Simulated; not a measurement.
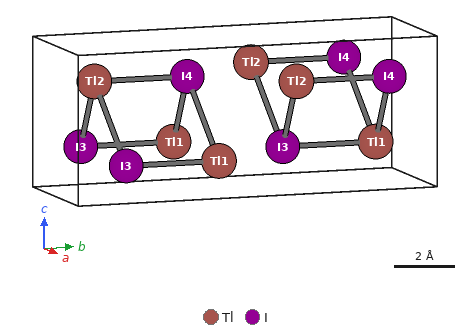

The structure as given in the input (ball-and-stick view of the cell 2 times as large as that of the calculation, set on its symmetry axes, seen slightly off an axis; atoms are numbered from 1 in the order of the input). An atom can appear more than once, as a periodic image. Near neighbours in the periodic cell (some may lie outside the picture): Tl has 5 I at 3.29 to 3.42 Å; I has 5 Tl at 3.29 to 3.42 Å.

**Run report: TlI, single-point calculation**

- system: TlI (Cmcm, 4 atoms in the cell)
- method: DFT r2SCAN, scalar-relativistic, plane waves, PAW, no spin polarisation

The structure derives from an entry of the Crystallography Open Database. It belongs to a series of runs on one base structure; here: strain -0.015 along x and y, -0.030 along z, atoms carried along. Figures and captions count atoms from 1; the log counts them from 0 in places.

## Output
```
Engine: dft, aarch64-unknown-linux-gnu
Pseudopotentials: kind: paw
Pseudopotential: Tl, paw, valence charge 13, recommended cutoff 500 eV (meta_gga), Tl.paw
Pseudopotential: I, paw, valence charge 17, recommended cutoff 500 eV (meta_gga), I.paw
Functional definition: r2SCAN
  parameter k0 = 0.174
  parameter k1 = 0.065
  parameter a1 = 4.9479
  exchange = r2scan_x(k0 = k0, k1 = k1, a1 = a1)
  correlation = r2scan_c
Crystal: 4 atoms, lattice volume = 146.276 Å³
Basis set: ecut = 500 eV, 3713 PW (Γ), exchange–correlation on 200×200×160 points (64 copies of the dense FFT grid, shifted against one another)
Bands: 36, of which v1, the nominal top of the filled ones, is band 30 counted from 1 (29 counted from 0)
Symmetry: 8 space group operations
Space group: Cmcm (ITA 63), of the structure as read, at distance tolerance 5.3e-5 Å
k-points: 39 of 144
Non-local potential: Tl, projectors of the file, l = 0: 2, l = 1: 2, l = 2: 2, l = 3: 1
Non-local potential: I, projectors of the file, l = 0: 2, l = 1: 2, l = 2: 2, l = 3: 2
PAW form: soft (Blöchl's): semilocal exchange-correlation on the pseudo side does not see the compensation charge
PAW frozen core: Tl, regenerated for the run's functional (the file was generated under x = pbe(κ = 0.804, μ = 0.2195149727645171), c = pbe(β = 0.06672455060314922))
PAW frozen core: I, regenerated for the run's functional (the file was generated under x = pbe(κ = 0.804, μ = 0.2195149727645171), c = pbe(β = 0.06672455060314922))
PAW one-centre angular grid: Tl, 590 points (default); XC on 160 Gauss nodes
PAW one-centre angular grid: I, 590 points (default); XC on 160 Gauss nodes
Initial density: superposition of atomic densities (neutral atoms: chi_scale 0, normalization atom), corrected by the library's trained network
Initial wavefunctions: pseudopotential atomic-orbital guess
Functional: x = r2scan, c = r2scan; τ floored in thin density (d = 2e-4 eV/Å³)
SCF iter   1: F=—  HF=-37976.152718 eV  |F-HF|=—  |Δ(HF+E_count)|=         —  Δρ=5.62e-3  dr2=3.99e-2  dr2_τ=6.66e-3  ethr=1.77e-3  ⟨swp⟩=8.3  Hψ=6547  notcnv=0
preconditioner: auto → Resta (q_TF=auto, 2.352 Å⁻¹)  ε∞=3.5  [insulator: Δε(μ)=2.532 eV  Ē_g=12.323 eV  σ=0.050 eV  W_gap=1.00  n_scr=30 (ndim 8)  ℏωp=19.4 eV  f_vac=0.029  D(μ)=0.00/eV (n_scr^D=0)  ε∞_Penn≈3.5]
SCF iter   2: F=—  HF=-37976.146333 eV  |F-HF|=—  |Δ(HF+E_count)|=   6.39e-3  Δρ=2.05e-3  dr2=5.34e-3  dr2_τ=7.26e-4  ethr=6.65e-5  ⟨swp⟩=2.2  Hψ=2592  notcnv=0  defer=70
SCF iter   3: F=—  HF=-37976.145997 eV  |F-HF|=—  |Δ(HF+E_count)|=   3.36e-4  Δρ=4.84e-4  dr2=4.01e-4  dr2_τ=1.85e-5  ethr=8.90e-6  ⟨swp⟩=2.0  Hψ=2234  notcnv=0  defer=70
SCF iter   4: F=—  HF=-37976.146243 eV  |F-HF|=—  |Δ(HF+E_count)|=   2.46e-4  Δρ=1.89e-4  dr2=4.46e-5  dr2_τ=1.72e-6  ethr=6.69e-7  ⟨swp⟩=2.1  Hψ=2119  notcnv=0  defer=70
SCF iter   5: F=—  HF=-37976.146295 eV  |F-HF|=—  |Δ(HF+E_count)|=   5.16e-5  Δρ=4.42e-5  dr2=2.55e-6  dr2_τ=1.28e-7  ethr=7.44e-8  ⟨swp⟩=2.0  Hψ=2504  notcnv=0  defer=70
SCF iter   6: F=-37976.146297 eV  HF=-37976.146297 eV  |F-HF|=8.09e-8  |Δ(HF+E_count)|=   1.85e-6  Δρ=7.84e-6  dr2=9.75e-8  dr2_τ=4.48e-9  ethr=1.67e-10  ⟨swp⟩=14.7  Hψ=12007  notcnv=0
SCF 1 converged in 6 iterations: F = -37976.146297 eV  dr2 = 9.75e-8
  greatest PAW one-centre occupation: 0.999 electrons in one spin orbital (limit 2), on the I atom at site 3 (counted from 0), in its partial waves of l = 2
SCF converged after 6 iterations
Free energy (F): -37976.146297 eV
Harris-Foulkes:  -37976.146297 eV  (|F-HF|=8.09e-8)
Internal energy: -37976.146297 eV  (E = F + TS)
E sigma→0 (E₀):  -37976.146297 eV
Fermi energy:    7.469750 eV
--- Per-component energies (eV) ---
  E_band       = -824.002518
  E_kinetic    = 1043.962729
  E_local      = -5828.203389  (includes V_loc(G=0)·N_el)
  E_nonlocal   = 455.006143
  E_hartree    = 2733.405088
  E_xc         = -681.354243
  E_vxc        = -595.022451  (∫ρ·V_xc dr)
  E_paw        = -30056.382222  (= ΣΔE_a)
  E_vpaw       = -1406.927016  (= ΣTr[D̂ρ^β])
  E_aug_tail   = -0.000029  (compensation charges beyond the density's cutoff)
  E_vtau       = 40.373039  (kinetic-family band-sum trace: ∫τ·v_τ [+ j·A + Jᵃ·Aᵃ] dr)
  E_ewald      = -5644.806002
  E_core_change = 2.225628  (= ΣΔE_core)
  E_smearing   = -0.000000  (= −TS)
  E_closure    = 0.000000  (closes the sum)
  Σ components = -37976.146297   (vs F -37976.146297, Δ=0.00e0)
--- Forces (eV/Å), atoms counted from 1 ---
  atom   1  Tl     0.00000000     0.07623982     0.00000000
  atom   2  Tl     0.00000000    -0.07623982     0.00000000
  atom   3  I      0.00000000     0.08278168     0.00000000
  atom   4  I      0.00000000    -0.08278168     0.00000000
  max |Σ_I F_I| component: 0.00e0 eV/Å
--- Stress (GPa, compression-positive) ---
        2.302957       0.000000       0.000000
        0.000000       1.761751       0.000000
        0.000000       0.000000       2.415699
  P = ⅓ Tr σ = 2.1601 GPa (21.601 kbar)
--- Band table (eV; the first three rows and the last of 39) ---
  k-point 0: bands = ["-38.6950", "-38.6949", "-38.6947", "-38.6947", "-38.6915", "-38.6908", "-38.6863", "-38.6861", "-38.6850", "-38.6850", "-6.2797", "-5.8815", "-4.5012", "-4.4605", "-4.4039", "-4.3986", "-4.3968", "-4.3719", "-4.3675", "-4.3611", "-4.2938", "-4.1375", "1.8035", "2.1887", "3.0086", "3.5368", "4.7251", "4.7629", "4.7679", "5.2879", "11.1389", "11.6741", "11.6794", "11.7736", "12.4242", "12.9718"]
  k-point 1: bands = ["-38.6950", "-38.6949", "-38.6947", "-38.6947", "-38.6914", "-38.6909", "-38.6862", "-38.6861", "-38.6850", "-38.6850", "-6.1523", "-5.8602", "-4.4885", "-4.4595", "-4.4247", "-4.4155", "-4.3897", "-4.3687", "-4.3646", "-4.3571", "-4.3201", "-4.2145", "1.2979", "1.3415", "3.1896", "4.4993", "4.9198", "4.9567", "5.3065", "5.4909", "10.1304", "10.8604", "10.9519", "11.3175", "11.8189", "12.2264"]
  k-point 2: bands = ["-38.6949", "-38.6949", "-38.6947", "-38.6947", "-38.6912", "-38.6912", "-38.6862", "-38.6862", "-38.6850", "-38.6850", "-5.9252", "-5.9252", "-4.4640", "-4.4640", "-4.4359", "-4.4359", "-4.3666", "-4.3666", "-4.3559", "-4.3559", "-4.3412", "-4.3412", "0.8835", "0.8835", "3.8920", "3.8920", "5.1590", "5.1590", "6.1948", "6.1948", "9.4446", "9.4446", "10.3896", "10.3896", "12.1450", "12.1450"]
  k-point 38: bands = ["-38.6949", "-38.6949", "-38.6947", "-38.6947", "-38.6912", "-38.6912", "-38.6862", "-38.6862", "-38.6850", "-38.6850", "-5.8682", "-5.8682", "-4.4594", "-4.4594", "-4.4222", "-4.4222", "-4.3963", "-4.3963", "-4.3684", "-4.3684", "-4.3678", "-4.3678", "0.4085", "0.4085", "5.0830", "5.0830", "5.2691", "5.2691", "6.1815", "6.1815", "8.8233", "8.8233", "10.8777", "10.8777", "11.1004", "11.1004"]
```

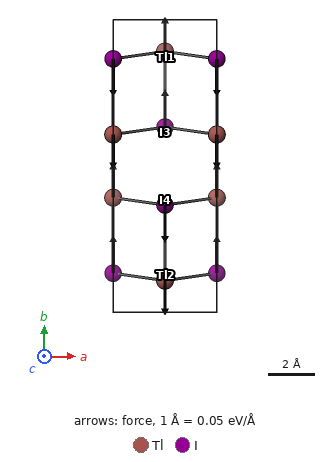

Forces on the atoms as black arrows (ball-and-stick view of the cell 2 times as large as that of the calculation, set on its symmetry axes, along the c axis; atoms are numbered from 1 in the order of the input). The largest act on I3, I4 (0.08 eV/Å); Tl1, Tl2 (0.08 eV/Å). The geometry is not a stationary point of this energy.

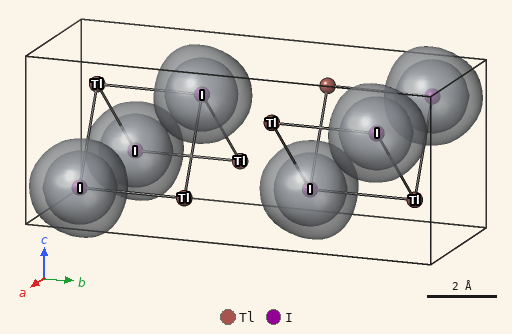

Isosurface of the electron localisation function at 0.7 (grey), seen slightly off an axis. Only the valence region is drawn (cores and ρ < 0.01 e/Å³ removed). Sticks mark near contacts. The outline is the cell set on symmetry axes. Values along the shortest contacts: Tl–I (3.29 Å): the ELF peaks at about 0.75 in the valence shell of I, 1.2 Å from its nucleus, and drops to about 0.15 between the two atoms. In a PAW calculation such maps are meaningful between the atoms, not at the nuclei.

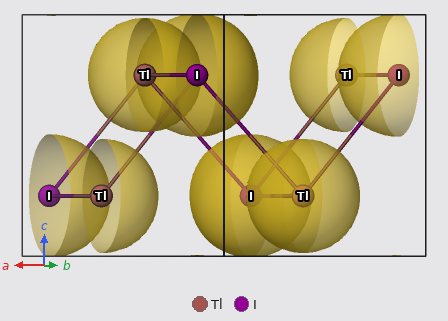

Isosurface of the valence pseudo-density at 0.3 e/Å³ (yellow), seen along [110]. Sticks mark near contacts. The outline is the cell set on symmetry axes. At this value the density breaks into separate islands; it holds about 85 % of the electrons treated as valence (semicore included). It is pinched off along the Tl–I (3.29 Å) and Tl–I (3.42 Å) contacts. On the grid the lowest density along these lines, outside the cores, is 0.16 e/Å³ (Tl–I, 3.29 Å) and 0.13 e/Å³ (Tl–I, 3.42 Å).

This output came from the following input.

## The input
```yaml
crystal:
  lattice:
    - [2.256635, -6.3631, 0.0]
    - [2.256635, 6.3631, 0.0]
    - [0.0, 0.0, 5.09347]
  atoms:
    - { symbol: Tl, position: [0.608, 0.392, 0.25] }
    - { symbol: Tl, position: [0.392, 0.608, 0.75] }
    - { symbol: I, position: [0.8667, 0.1333, 0.25] }
    - { symbol: I, position: [0.1333, 0.8667, 0.75] }
basis:
  ecutwfc: 500
kpoints:
  mp_grid: { grid: [6, 6, 4] }
hamiltonian:
  xc: r2scan
scf:
  occupations: { method: gaussian, width: 0.05 }
output:
  forces: true
  stress: true
  eigenvalues: true
  write_density: true
  write_potential: true
  elf: true
  volumetric_format: npy
```

Launched with:
```bash
dft run input.yaml --threads 1 --pin off --max-ram 2560MiB --backend cpu --events-out ev --progress --plain --runs-dir out
```

## Summary

```tsv
quantity	value
outcome	converged
space group (tolerance 0.01 Å)	Cmcm (63)
electrons treated	60
free energy	−37976.1463 eV
Fermi energy	7.470 eV
gap on the k-point mesh	2.55 eV
pressure	2.16 GPa
largest force (length of the vector)	0.083 eV/Å
hardware	1 thread of Arm Neoverse V2, 24 GiB of memory available, shared host
wall time	26 s
peak memory	0.92 GiB
```

Spin–orbit coupling is left out, which matters for Tl.
